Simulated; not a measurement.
# Spin waves in SrMnO₃

SrMnO₃, hexagonal, space group P6₃/mmc (No. 194), with a = 5.443 Å and c = 9.070 Å. Magnons computed with PBEsol with a Hubbard term (U − J = 4.0 eV on Mn, a chosen value on which the result depends), from exchange couplings between the atomic moments.

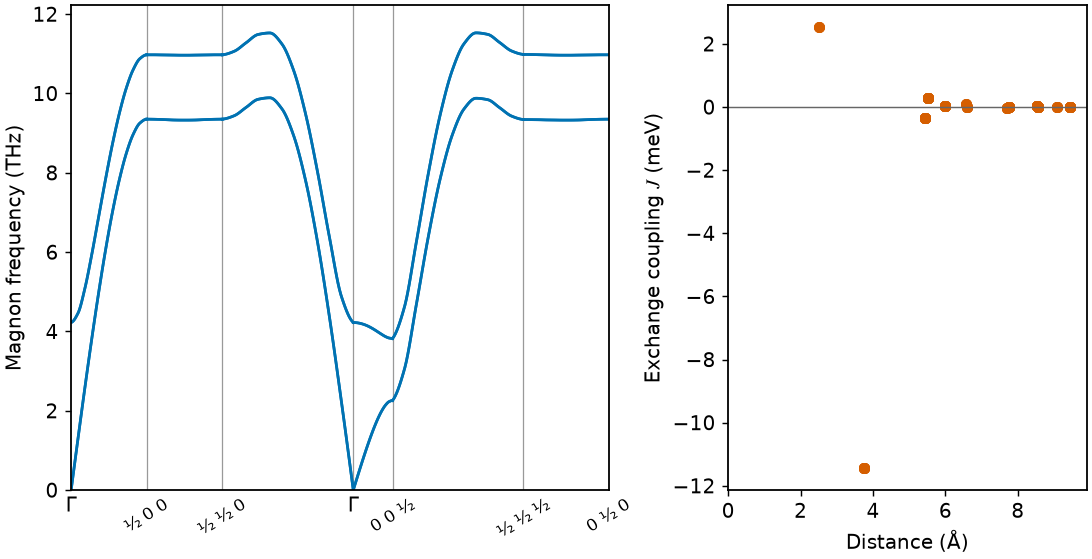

The order computed is antiferromagnetic, with moments of 2.57 μB on Mn. It is the lowest of the few orders that were tried for this material, which needn't be the order found in nature. Four branches, one for each magnetic atom of the cell and coinciding in pairs, reach up to 11.53 THz, between (½, ½, ½) and (0, 0, ½), about 36 % of the way from (½, ½, ½). From Γ towards (½, 0, 0) the energy starts out roughly in proportion to the wavevector, as it should in an antiferromagnet. The right-hand panel shows the strongest couplings. The largest, −11.4 meV between Mn atoms 3.74 Å apart, favours antiparallel moments. Energies are minus the sum of J e·e′ over all pairs, each counted twice, with unit vectors e. Points other than Γ are given in units of the reciprocal lattice vectors of the cell. The energy of a magnon is set by couplings divided by the moment that turns. Here that is 2.9 μB an atom, more than the 2.6 μB inside the region counted as the atom: part of the spin density lies outside it. Spin–orbit coupling, which would open a small gap at Γ, is left out.

The run (SCF, exchange couplings and bands, from a saved state, PBEsol+U, spin-polarised, SrMnO3, 20 atoms, k-mesh 8×8×4, cutoff 420 eV) took 37 s on 1 × NVIDIA GB200 (shared by up to 2 runs) with 32 threads of Arm Neoverse V2, shared host. The earlier runs whose files it reads are not counted.
